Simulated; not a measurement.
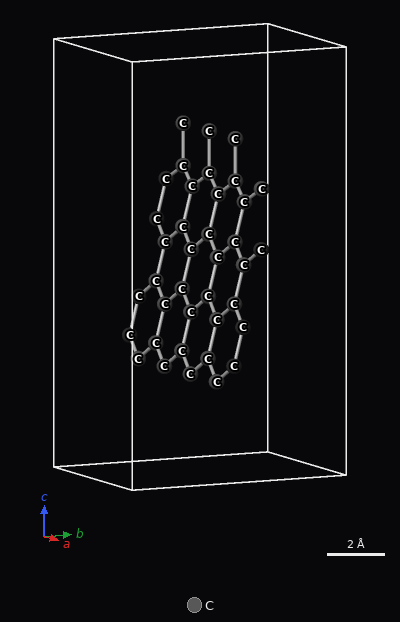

The structure as given in the input (ball-and-stick view of the 3 repeat of the cell, with the vacuum cut short, seen slightly off an axis; neighbours outside the cell are drawn fainter). An atom can appear more than once, as a periodic image.

**Geometry relaxation, with input and output: C (part 1 of 3)**

- system: C (slab, 9 atoms in the cell)
- method: DFT PBEsol, scalar-relativistic, plane waves, PAW, no spin polarisation

The structure derives from a Materials Project entry. The input holds or restrains some coordinates. Forces given for the steps count only the free coordinates. It belongs to a series of runs on one base structure; here: C over the place (0/6, 0/6) of the surface cell, its height relaxed.

The input
```yaml
crystal:
  lattice:
    - [2.4588140226, 0.0, 0.0]
    - [-1.2294070113, 8.7848638378, 0.0]
    - [0.0, 0.0, 25.8863084286]
  atoms:
    - { symbol: C, position: [0.039169795, 0.0783395899, 0.3283589092] }
    - { symbol: C, position: [0.5489622436, 0.0979244873, 0.3549610354] }
    - { symbol: C, position: [0.5685471411, 0.1370942823, 0.4081652878] }
    - { symbol: C, position: [0.0783395899, 0.1566791797, 0.4347674139] }
    - { symbol: C, position: [0.0983391528, 0.1966795219, 0.4884477367] }
    - { symbol: C, position: [0.6080958882, 0.2161929013, 0.5144630978] }
    - { symbol: C, position: [0.6288531168, 0.2577114228, 0.5695621573] }
    - { symbol: C, position: [0.1376152981, 0.275236241, 0.5927073799] }
    - { symbol: C, position: [0.1376152981, 0.275236241, 0.651425679] }
basis:
  ecutwfc: 420
kpoints:
  mp_grid: { grid: [12, 4, 1] }
hamiltonian:
  xc: pbesol
scf:
  occupations: { method: gaussian, width: 0.1 }
output:
  forces: true
  eigenvalues: true
  write_density: true
  write_potential: true
  elf: true
  volumetric_format: npy
relax:
  adjacent_minimum: "off"
  f_tol: 0.02
  max_steps: 25
  constraints: [{ sites: [0, 1, 2, 3, 4, 5, 6, 7] }, { site: 8, fix: xy }]
efield:
  axis: 3
  dipole_correction: true
  ramp_width: 0.04
```

Run on 2 threads of Intel Xeon @ 2.50GHz (Skylake/Cascade Lake), 189 GiB of memory available, shared host.

Launched with:
```bash
dft run input.yaml --threads 2 --pin off --max-ram 5120MiB --backend cpu --events-out ev --progress --plain --runs-dir out
```

Output
```
Warning: the atoms were moved onto the symmetric positions of the space group found under crystal.symmetry.tolerance 1.0e-5 (fractional; no operation is sought that the atoms, as they stand in a round, miss by more than twice it, and no atom is moved by as much as it), and the run uses the moved positions. Before a round's move an operation carried an atom to 8.74e-6 Å from where it should land, the largest such distance. Atom 7 (counting from 0) moved farthest, by 6.94e-6 Å; the longest move in fractions of the cell, of whichever atom, is 0.28 of the tolerance, in 1 round. To run the atoms as typed, lower crystal.symmetry.tolerance until the operations that they miss are no longer found, or set crystal.symmetry.detect: false (a key that needs symmetry detection or time reversal refuses this as the deck is read). The positions used, in the order of the run's atom list: position: [0.03916979495000001, 0.0783395899, 0.3283589092]; position: [0.54896224365, 0.0979244873, 0.3549610354]; position: [0.56854714115, 0.1370942823, 0.4081652878]; position: [0.07833958985000004, 0.1566791797, 0.4347674139]; position: [0.09833976094999998, 0.1966795219, 0.4884477367]; position: [0.6080964506500001, 0.2161929013, 0.5144630978]; position: [0.6288557114000001, 0.2577114228, 0.5695621573]; position: [0.13761812050000005, 0.275236241, 0.5927073799]; position: [0.13761812050000005, 0.275236241, 0.651425679];
Warning: crystal.symmetry: narrowed to the stabiliser of the k-point mesh — unitary ops 2 → 1; excluded 1 operation that carries a point of the 12×4×1 mesh (shift [0, 0, 0]) off the mesh (the run samples exactly the mesh kpoints.mp_grid names, as under crystal.symmetry.detect: false, and its converged state has the mesh's symmetry, not the crystal's; ε∞, the Born charges and the force constants of a linear response (`dielectric:` by the response, `phonons.method: dfpt`) are averaged over those of the crystal's operations that the state keeps within a tolerance, where `mesh_tensors`, `unaveraged_element` or `gamma_mean_max_change_ev_ang2` stands beside them; a row that `dielectric.field_direction` solves alone is averaged likewise, with nothing beside; a Γ-centred mesh of equal divisions is mapped onto itself by every operation and keeps the whole group, as does a half-shifted one under kpoints.further_shifts: images)
Engine: dft, x86_64-unknown-linux-gnu
Pseudopotentials: kind: paw
Pseudopotential: C, paw, valence charge 4, recommended cutoff 420 eV (normal), C.paw
Functional definition: PBEsol
  exchange = pbesol_x
  correlation = pbesol_c
Crystal: 9 atoms, lattice volume = 559.153 Å³
Basis set: ecut = 420 eV, 10839 PW (Γ), exchange–correlation on 36×120×360 points (8 copies of the dense FFT grid, shifted against one another)
Bands: 27, of which v1, the nominal top of the filled ones, is band 18 counted from 1 (17 counted from 0)
Symmetry: 1 space group operations
k-points: 26 of 48 (time reversal used)
Non-local potential: C, projectors of the file, l = 0: 2, l = 1: 2, l = 2: 1
PAW form: soft (Blöchl's): semilocal exchange-correlation on the pseudo side does not see the compensation charge
PAW frozen core: C, regenerated for the run's functional, and the local potential with it (the file was generated under x = pbe(κ = 0.804, μ = 0.2195149727645171), c = pbe(β = 0.06672455060314922))
PAW one-centre angular grid: C, 110 points (default); XC on 64 Gauss nodes
Initial density: superposition of atomic densities (neutral atoms: chi_scale 0, normalization atom), corrected by the library's trained network
Initial wavefunctions: pseudopotential atomic-orbital guess
Functional: x = pbesol(κ = 0.804, μ = 0.12345679012345678), c = pbesol(β = 0.046)
SCF iter   1: F=—  HF=-2211.593269 eV  |F-HF|=—  |Δ(HF+E_count)|=         —  Δρ=1.76e-2  dr2=8.66e0  ethr=1.77e-3  p=-0.053 e·Å  D=-1.72e-2 V/Å  ΔV_dip=0.45 eV  dr2_dipole=3.11e0  V_vac-E_F(+/−)=6.90/6.46 eV  ⟨swp⟩=10.0  Hψ=4822  notcnv=0  defer=36
efield: sawtooth ramp at fractional position 0.9699 (placed from the atoms, in the widest stretch of the axis that holds none; the zero of the levels goes with the place), width 0.0400; the density the first Hamiltonian is built on has a dipole p = -0.053 e·Å; the dipole correction subtracts the counter field D = -1.72e-2 V/Å, which shifts the + side's vacuum level by +0.45 eV against the − side's; the planar-averaged density in the ramp window peaks in size at 1.4e-5 e/Å³
preconditioner: auto → LDOS  [insulator: Δε(μ)=0.192 eV  Ē_g=12.769 eV  σ=0.100 eV  W_gap=0.66  n_scr=54 (ndim 8)  ℏωp=9.4 eV  f_vac=0.774  D(μ)=3.15/eV (n_scr^D=18)  ε∞_Penn≈1.5  β→1.0]
SCF iter   2: F=—  HF=-2213.614914 eV  |F-HF|=—  |Δ(HF+E_count)|=    2.02e0  Δρ=3.89e-2  dr2=6.21e1  ethr=1.77e-3  p=0.216 e·Å  D=7.00e-2 V/Å  ΔV_dip=-1.81 eV  dr2_dipole=2.38e1  V_vac-E_F(+/−)=5.18/6.99 eV  ⟨swp⟩=3.2  Hψ=1475  notcnv=0  defer=108  recentre
preconditioner: auto → Resta (q_TF=auto, 1.727 Å⁻¹)  ε∞=1.6  [insulator: Δε(μ)=0.560 eV  Ē_g=12.516 eV  σ=0.100 eV  W_gap=1.00  n_scr=54 (ndim 8)  ℏωp=9.4 eV  f_vac=0.780  D(μ)=0.00/eV (n_scr^D=0)  ε∞_Penn≈1.6  vacuum switching on, ρ_ref=1.1e-2 e/Å³  β→0.5]
SCF iter   3: F=—  HF=-2211.364255 eV  |F-HF|=—  |Δ(HF+E_count)|=    2.25e0  Δρ=8.30e-3  dr2=1.03e0  ethr=1.77e-3  p=-0.014 e·Å  D=-4.56e-3 V/Å  ΔV_dip=0.12 eV  dr2_dipole=3.07e-1  V_vac-E_F(+/−)=6.53/6.41 eV  ⟨swp⟩=2.6  Hψ=1416  notcnv=0  defer=73
SCF iter   4: F=—  HF=-2211.475298 eV  |F-HF|=—  |Δ(HF+E_count)|=   1.11e-1  Δρ=1.38e-2  dr2=7.94e0  ethr=1.77e-3  p=-0.093 e·Å  D=-3.02e-2 V/Å  ΔV_dip=0.78 eV  dr2_dipole=3.06e0  V_vac-E_F(+/−)=6.94/6.16 eV  ⟨swp⟩=2.2  Hψ=978  notcnv=0  defer=76  recentre
SCF iter   5: F=—  HF=-2211.323090 eV  |F-HF|=—  |Δ(HF+E_count)|=   1.52e-1  Δρ=3.01e-3  dr2=1.80e-1  ethr=1.77e-3  p=0.003 e·Å  D=8.41e-4 V/Å  ΔV_dip=-0.02 eV  dr2_dipole=7.06e-2  V_vac-E_F(+/−)=6.34/6.37 eV  ⟨swp⟩=2.0  Hψ=771  notcnv=0  defer=76
SCF iter   6: F=—  HF=-2211.310435 eV  |F-HF|=—  |Δ(HF+E_count)|=   1.27e-2  Δρ=1.23e-3  dr2=1.75e-2  ethr=5.00e-4  p=-0.039 e·Å  D=-1.25e-2 V/Å  ΔV_dip=0.32 eV  dr2_dipole=3.52e-3  V_vac-E_F(+/−)=6.48/6.16 eV  ⟨swp⟩=2.1  Hψ=979  notcnv=0  defer=92
SCF iter   7: F=—  HF=-2211.313051 eV  |F-HF|=—  |Δ(HF+E_count)|=   2.62e-3  Δρ=2.21e-3  dr2=1.73e-1  ethr=4.85e-5  p=-0.051 e·Å  D=-1.66e-2 V/Å  ΔV_dip=0.43 eV  dr2_dipole=6.40e-2  V_vac-E_F(+/−)=6.53/6.10 eV  ⟨swp⟩=2.2  Hψ=777  notcnv=0  defer=92
SCF iter   8: F=—  HF=-2211.311061 eV  |F-HF|=—  |Δ(HF+E_count)|=   1.99e-3  Δρ=3.17e-4  dr2=5.86e-4  ethr=4.85e-5  p=-0.053 e·Å  D=-1.71e-2 V/Å  ΔV_dip=0.44 eV  dr2_dipole=7.37e-5  V_vac-E_F(+/−)=6.50/6.06 eV  ⟨swp⟩=1.4  Hψ=645  notcnv=0  defer=92
SCF iter   9: F=—  HF=-2211.311185 eV  |F-HF|=—  |Δ(HF+E_count)|=   1.24e-4  Δρ=1.86e-4  dr2=1.51e-4  ethr=1.63e-6  p=-0.054 e·Å  D=-1.74e-2 V/Å  ΔV_dip=0.45 eV  dr2_dipole=5.36e-6  V_vac-E_F(+/−)=6.50/6.05 eV  ⟨swp⟩=2.1  Hψ=912  notcnv=0  defer=92
SCF iter  10: F=—  HF=-2211.311380 eV  |F-HF|=—  |Δ(HF+E_count)|=   1.94e-4  Δρ=8.36e-5  dr2=9.46e-5  ethr=4.20e-7  p=-0.054 e·Å  D=-1.76e-2 V/Å  ΔV_dip=0.45 eV  dr2_dipole=3.65e-5  V_vac-E_F(+/−)=6.50/6.04 eV  ⟨swp⟩=2.7  Hψ=955  notcnv=0  defer=92
iter 11 did not close the SCF: its close was put off until two iterations running show no level that it waits for move by more than its bar (scf_convergence_deferred on its scf_iter line)
SCF iter  11: F=-2211.311451 eV  HF=-2211.311441 eV  |F-HF|=9.66e-6  |Δ(HF+E_count)|=   6.17e-5  Δρ=2.67e-5  dr2=5.72e-6  ethr=2.78e-8  p=-0.055 e·Å  D=-1.78e-2 V/Å  ΔV_dip=0.46 eV  dr2_dipole=1.82e-6  V_vac-E_F(+/−)=6.50/6.04 eV  ⟨swp⟩=26.7  Hψ=7913  notcnv=0
SCF iter  12: F=—  HF=-2211.311455 eV  |F-HF|=—  |Δ(HF+E_count)|=   1.38e-5  Δρ=1.89e-5  dr2=1.07e-5  ethr=1.59e-8  p=-0.055 e·Å  D=-1.78e-2 V/Å  ΔV_dip=0.46 eV  dr2_dipole=4.36e-6  V_vac-E_F(+/−)=6.50/6.04 eV  ⟨swp⟩=1.7  Hψ=635  notcnv=0
iter 13 did not close the SCF: its close was put off until two iterations running show no level that it waits for move by more than its bar (scf_convergence_deferred on its scf_iter line)
SCF iter  13: F=-2211.311457 eV  HF=-2211.311457 eV  |F-HF|=3.18e-8  |Δ(HF+E_count)|=   1.57e-6  Δρ=2.01e-6  dr2=4.46e-8  ethr=1.59e-8  p=-0.055 e·Å  D=-1.79e-2 V/Å  ΔV_dip=0.46 eV  dr2_dipole=1.47e-8  V_vac-E_F(+/−)=6.50/6.04 eV  ⟨swp⟩=16.7  Hψ=5722  notcnv=0
SCF iter  14: F=-2211.311457 eV  HF=-2211.311457 eV  |F-HF|=4.88e-9  |Δ(HF+E_count)|=   5.90e-8  Δρ=7.94e-7  dr2=1.41e-8  ethr=1.24e-10  p=-0.055 e·Å  D=-1.79e-2 V/Å  ΔV_dip=0.46 eV  dr2_dipole=3.38e-9  V_vac-E_F(+/−)=6.50/6.04 eV  ⟨swp⟩=9.7  Hψ=4773  notcnv=0
SCF 1 converged in 14 iterations: F = -2211.311457 eV  dr2 = 1.41e-8
  greatest PAW one-centre occupation: 0.720 electrons in one spin orbital (limit 2), on the C atom at site 8 (counted from 0), in its partial waves of l = 0
relax step   1: F+E_penalty+E_count = -2211.31145693 eV  Δ(F+E_penalty+E_count) = +0.000e0 eV  max|allowed force component| = 3.056e0 eV/Å  Δτ_max = 0.0000 Å  (14 SCF iters, dr2 threshold 1.00e-5 eV, accepted)
Initial density: handed on by an earlier stage of this run
Initial wavefunctions: those handed on with the density
iter 1 solved again at ethr=1.89e-3 eV; its pass at ethr=3.10e-3 eV (dr2=6.82e-1 eV) is discarded
SCF iter   1: F=—  HF=-2211.497869 eV  |F-HF|=—  |Δ(HF+E_count)|=         —  Δρ=5.60e-3  dr2=6.90e-1  ethr=1.89e-3  p=-0.055 e·Å  D=-1.79e-2 V/Å  ΔV_dip=0.46 eV  dr2_dipole=2.35e-1  V_vac-E_F(+/−)=6.52/6.06 eV  ⟨swp⟩=1.1  Hψ=2330  notcnv=0  defer=83
efield: sawtooth ramp at fractional position 0.9699 (handed on by an earlier solve), width 0.0400; the density the first Hamiltonian is built on has a dipole p = -0.055 e·Å; the dipole correction subtracts the counter field D = -1.79e-2 V/Å, which shifts the + side's vacuum level by +0.46 eV against the − side's; the planar-averaged density in the ramp window peaks in size at 1.4e-7 e/Å³
preconditioner: auto → LDOS  [metal: Δε(μ)=0.036 eV  Ē_g=12.779 eV  σ=0.100 eV  W_gap=0.19  n_scr=54 (ndim 8)  ℏωp=9.4 eV  f_vac=0.783  D(μ)=7.01/eV (n_scr^D=40)  β→1.0]
SCF iter   2: F=—  HF=-2211.464791 eV  |F-HF|=—  |Δ(HF+E_count)|=   3.31e-2  Δρ=1.63e-3  dr2=3.83e-2  ethr=1.89e-3  p=-0.059 e·Å  D=-1.90e-2 V/Å  ΔV_dip=0.49 eV  dr2_dipole=7.20e-3  V_vac-E_F(+/−)=6.52/6.03 eV  ⟨swp⟩=1.8  Hψ=693  notcnv=0  defer=83
SCF iter   3: F=—  HF=-2211.472416 eV  |F-HF|=—  |Δ(HF+E_count)|=   7.63e-3  Δρ=1.09e-3  dr2=2.31e-2  ethr=1.06e-4  p=-0.057 e·Å  D=-1.85e-2 V/Å  ΔV_dip=0.48 eV  dr2_dipole=4.95e-3  V_vac-E_F(+/−)=6.51/6.04 eV  ⟨swp⟩=2.0  Hψ=1275  notcnv=0  defer=93
SCF iter   4: F=—  HF=-2211.472231 eV  |F-HF|=—  |Δ(HF+E_count)|=   1.85e-4  Δρ=9.19e-4  dr2=1.21e-2  ethr=6.42e-5  p=-0.057 e·Å  D=-1.83e-2 V/Å  ΔV_dip=0.47 eV  dr2_dipole=2.28e-3  V_vac-E_F(+/−)=6.51/6.04 eV  ⟨swp⟩=2.3  Hψ=1008  notcnv=0  defer=93
SCF iter   5: F=—  HF=-2211.471036 eV  |F-HF|=—  |Δ(HF+E_count)|=   1.20e-3  Δρ=2.97e-4  dr2=1.21e-3  ethr=3.36e-5  p=-0.057 e·Å  D=-1.85e-2 V/Å  ΔV_dip=0.48 eV  dr2_dipole=2.38e-5  V_vac-E_F(+/−)=6.51/6.03 eV  ⟨swp⟩=2.2  Hψ=694  notcnv=0  defer=93
SCF iter   6: F=—  HF=-2211.470996 eV  |F-HF|=—  |Δ(HF+E_count)|=   4.03e-5  Δρ=1.99e-4  dr2=3.97e-4  ethr=3.36e-6  p=-0.057 e·Å  D=-1.85e-2 V/Å  ΔV_dip=0.48 eV  dr2_dipole=2.85e-5  V_vac-E_F(+/−)=6.51/6.03 eV  ⟨swp⟩=2.2  Hψ=840  notcnv=0  defer=93
SCF iter   7: F=—  HF=-2211.470988 eV  |F-HF|=—  |Δ(HF+E_count)|=   7.08e-6  Δρ=1.64e-4  dr2=3.36e-4  ethr=1.10e-6  p=-0.057 e·Å  D=-1.86e-2 V/Å  ΔV_dip=0.48 eV  dr2_dipole=4.87e-5  V_vac-E_F(+/−)=6.52/6.03 eV  ⟨swp⟩=2.1  Hψ=992  notcnv=0  defer=93
SCF iter   8: F=—  HF=-2211.470990 eV  |F-HF|=—  |Δ(HF+E_count)|=   2.06e-6  Δρ=1.04e-4  dr2=1.23e-4  ethr=9.32e-7  p=-0.058 e·Å  D=-1.87e-2 V/Å  ΔV_dip=0.48 eV  dr2_dipole=1.42e-5  V_vac-E_F(+/−)=6.52/6.04 eV  ⟨swp⟩=1.0  Hψ=615  notcnv=0  defer=93
SCF iter   9: F=-2211.470989 eV  HF=-2211.470997 eV  |F-HF|=7.16e-6  |Δ(HF+E_count)|=   6.00e-6  Δρ=3.91e-5  dr2=1.62e-5  ethr=2.78e-7  p=-0.058 e·Å  D=-1.87e-2 V/Å  ΔV_dip=0.49 eV  dr2_dipole=3.00e-6  V_vac-E_F(+/−)=6.52/6.04 eV  ⟨swp⟩=22.2  Hψ=7661  notcnv=0
SCF 2 converged in 9 iterations: F = -2211.470989 eV  dr2 = 1.62e-5
  greatest PAW one-centre occupation: 0.721 electrons in one spin orbital (limit 2), on the C atom at site 8 (counted from 0), in its partial waves of l = 0
relax step   2: F+E_penalty+E_count = -2211.47098934 eV  Δ(F+E_penalty+E_count) = -1.595e-1 eV  max|allowed force component| = 1.572e0 eV/Å  Δτ_max = 0.0673 Å  (9 SCF iters, dr2 threshold 1.00e-4 eV, accepted)
iter 1 solved again at ethr=2.11e-3 eV; its pass at ethr=3.10e-3 eV (dr2=7.60e-1 eV) is discarded
```

Timing: the PBEsol relaxation behind this (9 atoms in its input) needed 4.6 min of wall time on 2 threads of Intel Xeon at 2.5 GHz (Skylake/Cascade Lake). The machine was shared with other jobs. The program was a development build.
